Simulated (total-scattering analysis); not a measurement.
# Heating antifluorite Li₂O: what happens to the pair distribution function

324 atoms of antifluorite Li₂O were heated step by step at zero pressure. The method: classical molecular dynamics, Morse and Coulomb pair potential with partial charges (Pedone, Malavasi, Menziani, Cormack and Segre, J. Phys. Chem. B 110, 11780 (2006)). On the left stands the X-ray G(r) at four temperatures, each an average over 5.2 ps, on the right the mean square displacement along one direction. The runs at 1100 and 1360 K are left out, neither a sound crystal nor a full liquid.

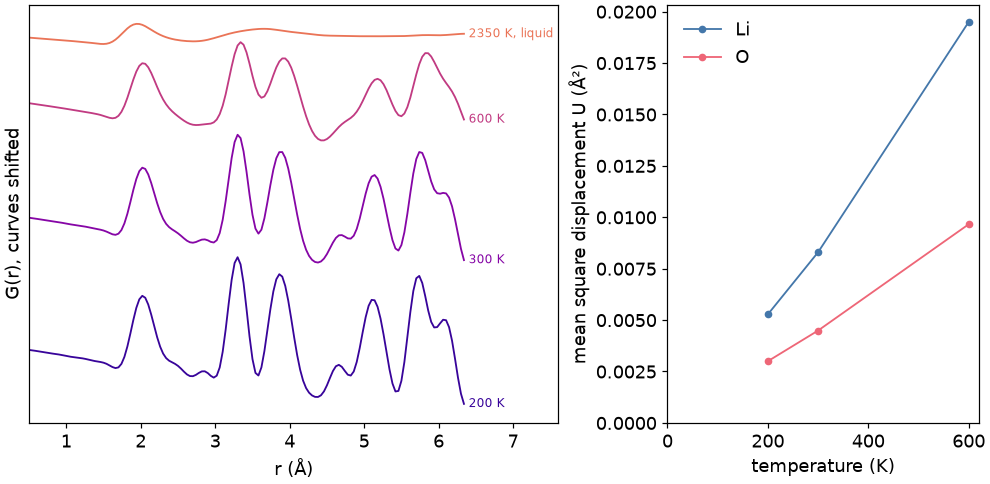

The peaks of G(r) are the distances between atoms; small ripples between them can come from the limited range of Q. Heating makes them wider and lower, since every atom swings further: U of Li grows from 0.0053 Å² at 200 K to 0.019 Å² at 600 K. Over that range T rises 3.0-fold and U between 3.2-fold (O) and 3.7-fold (Li), more than in proportion, since the vibrations aren't quite harmonic. The motion is classical, so U goes to zero with the temperature; real atoms keep their zero-point motion. The crystal still holds at 600 K, and the run at 2350 K is liquid. The melting point can't be read off from that: a small perfect crystal without a surface overheats, so it may even lie below 600 K.

Values given without a source come from calculations.

The run (LAMMPS, dynamics of 58046 steps in all, Li2O, 324 atoms) took 89 s on 1 thread of Arm Neoverse V1, shared host.
